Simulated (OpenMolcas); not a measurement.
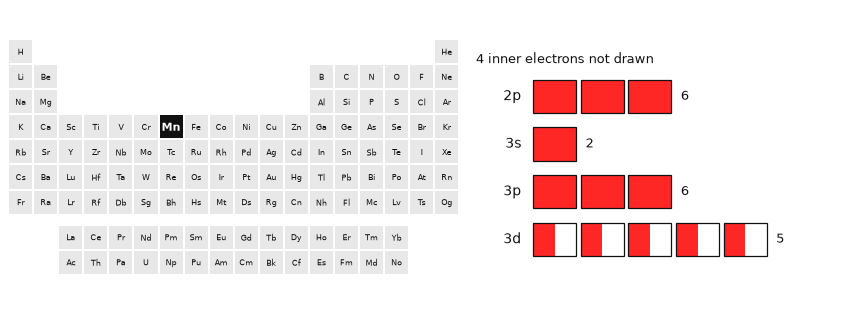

Figure 1. Left, the place of manganese in the periodic table; right, the outer shells of the leading configuration of the lowest level: a box for each of the 2l + 1 orbitals, shaded by the share of the shell that is filled, with the electron count at the right.

Multiconfigurational calculation: Mn²⁺ (part 1 of 2)

System: Mn²⁺, among 6 point charges of −1.3 e at 2.15 Å, octahedron (Oh), whose field is part of the energies.
Method: state-averaged CASSCF, active space 5 electrons in the shell 3d, basis ANO-RCC-VTZP, DKH2 scalar Hamiltonian, spin-orbit coupling by RASSI with atomic mean-field integrals (OpenMolcas).

**The input**
```
&GATEWAY
Coord
1

Mn 0.0 0.0 0.0
Basis=ANO-RCC-VTZP
Group=XYZ
NoMove
AngMom=0.0 0.0 0.0
AMFI
XField
3 Angstrom 0
2.150000 0.000000 0.000000 -1.300000
0.000000 2.150000 0.000000 -1.300000
0.000000 0.000000 2.150000 -1.300000
&SEWARD
&RASSCF
FileOrb=start.orb
Symmetry=1
Spin=6
nActEl=5 0 0
Inactive=3 6
Ras2=5 0
CIRoot=1 1 1
SDav=1
CIMx=300
Iter=120 100
PrWF=0.3
OrbListing=Nothing
MaxOrb=0
>>> COPY $Project.JobIph JOB001
&RASSCF
FileOrb=start.orb
Symmetry=1
Spin=4
nActEl=5 0 0
Inactive=3 6
Ras2=5 0
CIRoot=24 24 1
SDav=24
CIMx=300
Iter=120 100
PrWF=0.3
OrbListing=Nothing
MaxOrb=0
>>> COPY $Project.JobIph JOB002
&RASSCF
FileOrb=start.orb
Symmetry=1
Spin=2
nActEl=5 0 0
Inactive=3 6
Ras2=5 0
CIRoot=75 75 1
SDav=75
CIMx=300
Iter=120 100
PrWF=0.3
OrbListing=Nothing
MaxOrb=0
>>> COPY $Project.JobIph JOB003
&RASSI
NrOfJobIphs=3 1 24 75
1
1 2 3 4 5 6 7 8 9 10 11 12 13 14 15 16 17 18 19 20 21 22 23 24
1 2 3 4 5 6 7 8 9 10 11 12 13 14 15 16 17 18 19 20 21 22 23 24 25 26 27
28 29 30 31 32 33 34 35 36 37 38 39 40 41 42 43 44 45 46 47 48 49 50 51
52 53 54 55 56 57 58 59 60 61 62 63 64 65 66 67 68 69 70 71 72 73 74 75
IphNames
JOB001
JOB002
JOB003
EJob
SpinOrbit
DIPRint=1.0
SOCoupling=1000.0
Subsets=2
Property=9
'ANGMOM' 1 'ANGMOM' 2 'ANGMOM' 3 'MLTPL  1' 1 'MLTPL  1' 2 'MLTPL  1' 3
'AMFI' 1 'AMFI' 2 'AMFI' 3
SOProperty=3
'ANGMOM' 1 'ANGMOM' 2 'ANGMOM' 3
```

The file start.orb holds starting orbitals from an earlier step. A driver script formed the levels outside the program, from RASSI's spin-orbit matrix and the active-space energies, averaged over the components of each term or state.

Run as:
```bash
OMP_NUM_THREADS=1 MOLCAS_MEM=1689 MOLCAS_PROJECT=a pymolcas a.inp > a.log  # once for each step of the input, in one work folder
```

**Output (extracts)**
```
--- SEWARD ---
Basis set label: MN.ANO-RCC...6S5P3D2F1G.

      Electronic valence basis set:
      ------------------
      Associated Effective Charge  25.000000 au
      Associated Actual Charge     25.000000 au
      Nuclear Model: Point charge

      Shell  nPrim  nBasis  Cartesian Spherical Contaminant
         s      21       6        X
         p      15       5        X
         d      10       3                 X
         f       6       2                 X
         g       4       1                 X
                  Relativistic Douglas-Kroll-Hess integrals:
                    - DKH order of Hamiltonian: 2
                    - DKH order of Properties : 0
                  Atomic mean-field integrals
--- RASSCF ---
Wave function specifications:
      -----------------------------

      Number of closed shell electrons          18
      Number of electrons in active shells       5
      Max number of holes in RAS1 space          0
      Max nr of electrons in RAS3 space          0
      Number of inactive orbitals                9
      Number of active orbitals                  5
      Number of secondary orbitals              45
      Spin quantum number                      2.5
      State symmetry                             1
Orbital specifications:
      -----------------------

      Symmetry species                           1   2
                                                ag  au
      Frozen orbitals                            0   0
      Inactive orbitals                          3   6
      Active orbitals                            5   0
      RAS1 orbitals                              0   0
      RAS2 orbitals                              5   0
      RAS3 orbitals                              0   0
      Secondary orbitals                        22  23
      Deleted orbitals                           0   0
      Number of basis functions                 30  29
      Number of CSFs                             1
      Number of root(s) required                 1
      Iter CI   SX   CI       RASSCF       Energy    max ROT     max BLB   max BLB  Level Ln srch  Step   QN
          iter iter root      energy       change     param      element    value   shift minimum  type update
 Nr of preliminary CI iterations:   1
      Total energies have been shifted. Add                -1000.00 au
        1   1   10    1  -160.41921021    0.00E+00   8.91E-02    8  16 1  1.14E-01*  0.25   0.00    SX    NO
        2   1   11    1  -160.44383625   -2.46E-02* -2.32E-02    6  12 2  9.83E-02*  0.37   0.00    SX    NO
        3   1   11    1  -160.44790114   -4.06E-03* -1.26E-02    5  11 2 -4.10E-02*  0.31   0.00    SX    NO
        4   1   10    1  -160.44889146   -9.90E-04* -6.98E-03    6  12 2  2.48E-02*  0.34   0.00    SX    NO
        5   1   10    1  -160.44919037   -2.99E-04*  2.31E-03    6  12 2 -1.27E-02*  0.32   0.65    QN   YES
        6   1    7    1  -160.44930818   -1.18E-04*  1.01E-04    6  14 1  1.90E-04*  0.33   1.01    QN   YES
        7   1    7    1  -160.44930824   -6.79E-08* -4.57E-05    6  14 1  5.19E-05   0.33   1.42    QN   YES
        8   1    4    1  -160.44930825   -7.94E-09   1.37E-06    5  13 1 -2.63E-06   0.33   1.01    QN   YES
      Convergence after  8 iterations
        9   1    4    1  -160.44930825   -2.05E-11   1.37E-06    4  10 2 -7.04E-07   0.33   1.01    QN   YES
      Natural orbitals and occupation numbers for root  1
      sym 1:   1.000000   1.000000   1.000000   1.000000   1.000000
::    RASSCF root number  1 Total energy:  -1160.44930825
--- RASSCF ---
Wave function specifications:
      -----------------------------

      Number of closed shell electrons          18
      Number of electrons in active shells       5
      Max number of holes in RAS1 space          0
      Max nr of electrons in RAS3 space          0
      Number of inactive orbitals                9
      Number of active orbitals                  5
      Number of secondary orbitals              45
      Spin quantum number                      1.5
      State symmetry                             1
Orbital specifications:
      -----------------------

      Symmetry species                           1   2
                                                ag  au
      Frozen orbitals                            0   0
      Inactive orbitals                          3   6
      Active orbitals                            5   0
      RAS1 orbitals                              0   0
      RAS2 orbitals                              5   0
      RAS3 orbitals                              0   0
      Secondary orbitals                        22  23
      Deleted orbitals                           0   0
      Number of basis functions                 30  29
      Number of CSFs                            24
      Number of root(s) required                24
      Iter CI   SX   CI       RASSCF       Energy    max ROT     max BLB   max BLB  Level Ln srch  Step   QN
          iter iter root      energy       change     param      element    value   shift minimum  type update
 Nr of preliminary CI iterations:   1
      Total energies have been shifted. Add                -1000.00 au
        1   1    6    0  -160.26244378    0.00E+00  -1.85E-02    5  13 1 -2.16E-02*  0.33   0.00    SX    NO
        2   1   10    0  -160.26387333   -1.43E-03* -2.52E-03    6  10 2 -2.21E-02*  0.30   0.00    SX    NO
        3   1   10    0  -160.26404379   -1.70E-04*  3.11E-03    6  10 2  6.83E-03*  0.31   0.00    SX    NO
        4   1   10    0  -160.26408514   -4.13E-05* -1.33E-03    6  10 2 -5.38E-03*  0.31   0.00    SX    NO
        5   1    9    0  -160.26409737   -1.22E-05* -5.60E-04    6  10 2  2.66E-03*  0.31   0.64    QN   YES
        6   1    7    0  -160.26410313   -5.76E-06* -2.70E-05    6  10 2 -5.49E-05   0.31   1.01    QN   YES
        7   1    5    0  -160.26410313   -7.97E-09  -9.17E-06    6  10 2 -2.02E-05   0.31   1.36    QN   YES
      Convergence after  7 iterations
        8   1    5    0  -160.26410313   -6.56E-10  -9.17E-06    6  14 1  5.34E-07   0.31   1.36    QN   YES
      Natural orbitals and occupation numbers for root  1
      sym 1:   0.397445   1.595383   1.017627   1.072028   0.917516
      Natural orbitals and occupation numbers for root  2
      sym 1:   1.017367   1.074449   0.399382   1.593345   0.915457
      Natural orbitals and occupation numbers for root  3
      sym 1:   1.663152   1.007280   0.989284   1.003787   0.336496
::    RASSCF root number  1 Total energy:  -1160.30741642
::    RASSCF root number  2 Total energy:  -1160.30741642
::    RASSCF root number  3 Total energy:  -1160.30741642
::    RASSCF root number  4 Total energy:  -1160.30428152
::    RASSCF root number  5 Total energy:  -1160.30428152
::    RASSCF root number  6 Total energy:  -1160.30428152
::    RASSCF root number  7 Total energy:  -1160.30305890
::    RASSCF root number  8 Total energy:  -1160.30305890
::    RASSCF root number  9 Total energy:  -1160.30241110
::    RASSCF root number 10 Total energy:  -1160.27617094
::    RASSCF root number 11 Total energy:  -1160.27617094
::    RASSCF root number 12 Total energy:  -1160.27617094
::    RASSCF root number 13 Total energy:  -1160.26934037
::    RASSCF root number 14 Total energy:  -1160.26934037
::    RASSCF root number 15 Total energy:  -1160.26934037
::    RASSCF root number 16 Total energy:  -1160.26666643
::    RASSCF root number 17 Total energy:  -1160.26666643
::    RASSCF root number 18 Total energy:  -1160.20616281
::    RASSCF root number 19 Total energy:  -1160.20616281
::    RASSCF root number 20 Total energy:  -1160.20616281
::    RASSCF root number 21 Total energy:  -1160.20188854
::    RASSCF root number 22 Total energy:  -1160.20188854
::    RASSCF root number 23 Total energy:  -1160.20188854
::    RASSCF root number 24 Total energy:  -1160.20083169
--- RASSCF ---
Wave function specifications:
      -----------------------------

      Number of closed shell electrons          18
      Number of electrons in active shells       5
      Max number of holes in RAS1 space          0
      Max nr of electrons in RAS3 space          0
      Number of inactive orbitals                9
      Number of active orbitals                  5
      Number of secondary orbitals              45
      Spin quantum number                      0.5
      State symmetry                             1
Orbital specifications:
      -----------------------

      Symmetry species                           1   2
                                                ag  au
      Frozen orbitals                            0   0
      Inactive orbitals                          3   6
      Active orbitals                            5   0
      RAS1 orbitals                              0   0
      RAS2 orbitals                              5   0
      RAS3 orbitals                              0   0
      Secondary orbitals                        22  23
      Deleted orbitals                           0   0
      Number of basis functions                 30  29
      Number of CSFs                            75
      Number of root(s) required                75
      Iter CI   SX   CI       RASSCF       Energy    max ROT     max BLB   max BLB  Level Ln srch  Step   QN
          iter iter root      energy       change     param      element    value   shift minimum  type update
 Nr of preliminary CI iterations:   1
      Total energies have been shifted. Add                -1000.00 au
        1   1    8    0  -160.15399150    0.00E+00  -1.09E-02    7  15 1 -1.23E-02*  0.30   0.00    SX    NO
        2   1   10    0  -160.15452261   -5.31E-04* -1.57E-03    6  10 2 -1.37E-02*  0.29   0.00    SX    NO
        3   1   10    0  -160.15458819   -6.56E-05*  1.99E-03    6  10 2  4.63E-03*  0.30   0.00    SX    NO
        4   1    9    0  -160.15460544   -1.72E-05* -9.09E-04    6  10 2 -3.62E-03*  0.29   0.00    SX    NO
        5   1    9    0  -160.15461101   -5.58E-06*  3.82E-04    6  10 2  1.90E-03*  0.29   0.63    QN   YES
        6   1    6    0  -160.15461397   -2.95E-06*  1.46E-05    6  10 2 -3.24E-05   0.29   1.01    QN   YES
        7   1    5    0  -160.15461397   -2.55E-09   4.96E-06    6  10 2 -1.12E-05   0.29   1.36    QN   YES
      Convergence after  7 iterations
        8   1    5    0  -160.15461397   -2.07E-10   4.96E-06    6  10 2  2.97E-07   0.29   1.36    QN   YES
      Natural orbitals and occupation numbers for root  1
      sym 1:   0.475403   1.457035   1.059894   0.559662   1.448007
      Natural orbitals and occupation numbers for root  2
      sym 1:   0.482773   1.479053   1.468929   0.536706   1.032538
      Natural orbitals and occupation numbers for root  3
      sym 1:   1.456209   1.046686   0.479366   0.547909   1.469830
::    RASSCF root number  1 Total energy:  -1160.24653688
::    RASSCF root number  2 Total energy:  -1160.24653688
::    RASSCF root number  3 Total energy:  -1160.24653688
::    RASSCF root number  4 Total energy:  -1160.24499746
::    RASSCF root number  5 Total energy:  -1160.24359317
::    RASSCF root number  6 Total energy:  -1160.24359317
::    RASSCF root number  7 Total energy:  -1160.24359317
::    RASSCF root number  8 Total energy:  -1160.24347023
::    RASSCF root number  9 Total energy:  -1160.24347023
::    RASSCF root number 10 Total energy:  -1160.24347023
::    RASSCF root number 11 Total energy:  -1160.24266925
::    RASSCF root number 12 Total energy:  -1160.24266925
::    RASSCF root number 13 Total energy:  -1160.24074815
::    RASSCF root number 14 Total energy:  -1160.22188761
::    RASSCF root number 15 Total energy:  -1160.22188761
::    RASSCF root number 16 Total energy:  -1160.22188761
::    RASSCF root number 17 Total energy:  -1160.21651165
::    RASSCF root number 18 Total energy:  -1160.21651165
::    RASSCF root number 19 Total energy:  -1160.20982204
::    RASSCF root number 20 Total energy:  -1160.20982204
::    RASSCF root number 21 Total energy:  -1160.20982204
::    RASSCF root number 22 Total energy:  -1160.20717340
::    RASSCF root number 23 Total energy:  -1160.20465751
::    RASSCF root number 24 Total energy:  -1160.20465751
::    RASSCF root number 25 Total energy:  -1160.20465751
::    RASSCF root number 26 Total energy:  -1160.19592475
::    RASSCF root number 27 Total energy:  -1160.19592475
::    RASSCF root number 28 Total energy:  -1160.19592475
::    RASSCF root number 29 Total energy:  -1160.19394695
::    RASSCF root number 30 Total energy:  -1160.19394695
```

(Continued in part 2.) Outcome of the run: converged.

The OpenMolcas run behind this took 19 s of wall time on one thread of Intel Xeon 6975P-C (Granite Rapids). The host was shared with other jobs, which can slow a run.
